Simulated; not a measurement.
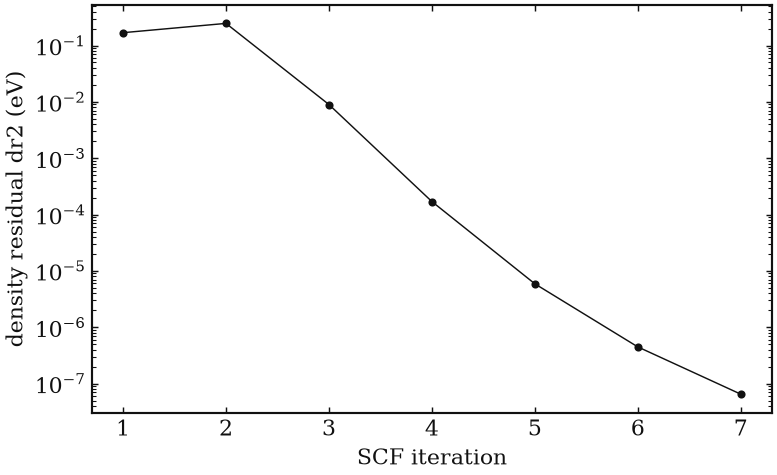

The plot shows the SCF iterations of a calculation: density residual dr2. The starting density is a sum of atomic densities corrected by a trained network.

Cu (6 atoms in the cell), run with an electronic-structure code.

```
crystal:
  lattice:
    - [2.6942773525, 0.0, 0.0]
    - [-1.3471386762, 2.3333126321, 0.0]
    - [0.0, 0.0, 22.6039021581]
  atoms:
    - { symbol: Cu, position: [0.0, 0.0, 0.3738265934] }
    - { symbol: Cu, position: [0.6666666667, 0.3333333333, 0.2899969346] }
    - { symbol: Cu, position: [0.3333333333, 0.6666666667, 0.4579262698] }
    - { symbol: Cu, position: [0.0, 0.0, 0.6261734066] }
    - { symbol: Cu, position: [0.6666666667, 0.3333333333, 0.5420737302] }
    - { symbol: Cu, position: [0.3333333333, 0.6666666667, 0.7100030654] }
basis:
  ecutwfc: 420
kpoints:
  mp_grid: { grid: [24, 24, 2] }
hamiltonian:
  xc: pbesol
scf:
  occupations: { method: gaussian, width: 0.15 }
  algorithm: direct_min
output:
  forces: true
  eigenvalues: true
  stress: true
```

Launched with:
```bash
dft run input.yaml --threads 2 --pin off --max-ram 5120MiB --backend cpu --events-out ev --progress --plain --runs-dir out
```

Q: Was self-consistency reached?

A: It did not finish: the time limit cut it off after 7 iterations. The residual is still falling at the last step (down to 6 × 10⁻⁸).

Q: What is the residual at the start and at the end?

A: It starts near 0.2 and ends near 6 × 10⁻⁸ eV.

Cost: the run behind this (6 atoms in its input) was stopped at its time limit after 2.9 min of wall time on 2 threads of Intel Xeon at 2.7 GHz, with a peak memory of 3 GiB. The host was shared, so the time is rough. The program was a development build.
